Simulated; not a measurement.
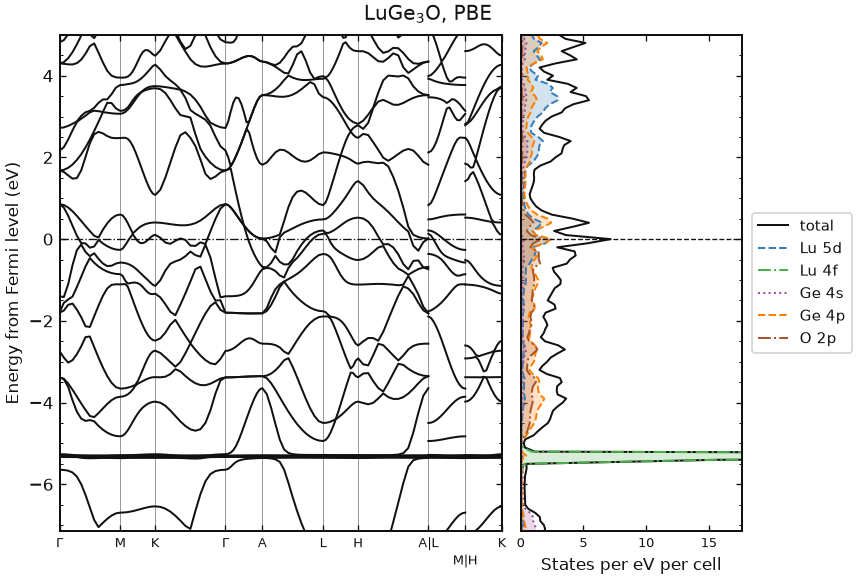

Band structure and density of states of LuGe3O, space group P-6m2, 5 atoms in the cell. DFT PBE, scalar-relativistic, plane waves, PAW, no spin polarisation, 12×12×6 k mesh, 420 eV cutoff, Gaussian smearing of 0.1 eV. Energies are counted from the Fermi level. The partial curves are projected on Löwdin-orthogonalised atomic shells.

A metal: bands cross the Fermi level along this path. The density of states at the Fermi level isn't well fixed here: it changes fast, and within 0.3 eV it runs from 2.7 to 7.2 per eV and cell. By projected weight, the states within 0.3 eV of the Fermi level are Lu 5d (35 %), Ge 4p (35 %) and O 2p (25 %). Over the range shown, the centre of the Lu 4f weight lies 5.3 eV below the Fermi level, and the shell is essentially full.

The structure is an invented one, so it need not be a known or stable phase. The electron count is odd and the run has no spin polarisation, so a magnetic state may lie lower. Spin-orbit coupling is left out, which matters for Lu.

The PBE single point behind this (5 atoms in its input) took 3 min of wall time on one thread of Arm Neoverse V1, with a peak memory of 0.66 GiB. Command: `dft run input.yaml --threads 1 --pin off --max-ram 2560MiB --backend cpu --events-out ev --progress --plain --runs-dir out`. The host was shared with other jobs. The program was a development build.
